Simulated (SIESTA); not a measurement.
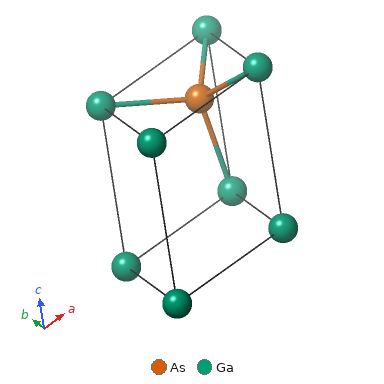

System: GaAs, space group F-43m (No. 216). The picture shows the cell.

Starting cell:
```
CELL_PARAMETERS angstrom
0.00022 2.83766 2.83766
2.83766 0.00022 2.83766
2.83766 2.83766 0.00022
ATOMIC_POSITIONS crystal
As 0.75001 0.75001 0.75001
Ga 0.00000 0.00000 0.00000
```

How it was computed, with SIESTA 5.4.2: DFT in numerical atomic orbitals with pseudopotentials, no spin polarisation; elastic constants in Voigt order on the axes of the given cell. Level: PBEsol.

- k mesh: 6×6×6
- occupations: Fermi–Dirac
- smearing width: 0.05 eV
- potentials: PseudoDojo 0.4 standard, converted to PSML, two zetas on semicore shells
- program settings: basis DZP, mesh cutoff 800 Ry

What does the calculation give for the stiffness matrix in Voigt order?

All six eigenvalues of the matrix are positive (the least is 58 GPa), so the crystal is mechanically stable. Over all directions E runs from 87 to 138 GPa, a ratio of 1.58. E is 87 GPa along x, y and z alike, and 138 GPa along the body diagonal x + y + z. The Hill averages are K = 73 GPa and G = 46 GPa; K/G = 1.58.

Stiffness matrix C (GPa), Voigt order:
```tsv
	xx	yy	zz	yz	xz	xy
xx	118.0	51.1	51.1	0.0	0.0	0.0
yy	51.1	118.0	51.1	0.0	0.0	0.0
zz	51.1	51.1	118.0	0.0	0.0	0.0
yz	0.0	0.0	0.0	58.0	0.0	0.0
xz	0.0	0.0	0.0	0.0	58.0	0.0
xy	0.0	0.0	0.0	0.0	0.0	58.0
```

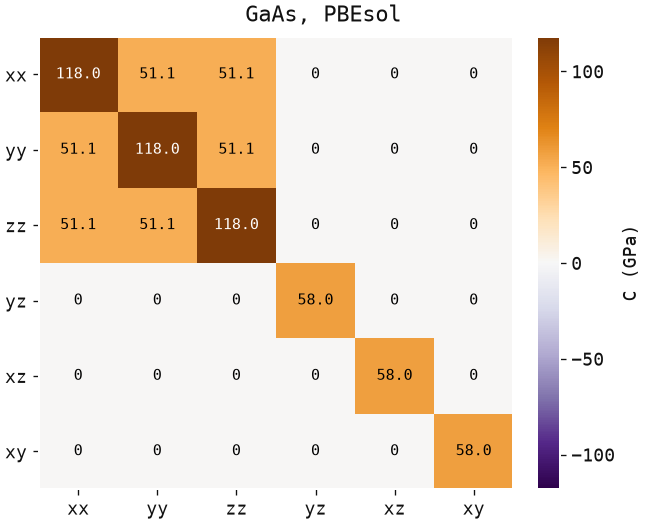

Caveats: mulliken charges of long orbitals.

Time and hardware: the PBEsol elastic-constant run behind this (2 atoms in its input) took 30 min of wall time on one thread of Intel Xeon Platinum 8375C (Ice Lake). The host was shared with other jobs, which can slow a run.
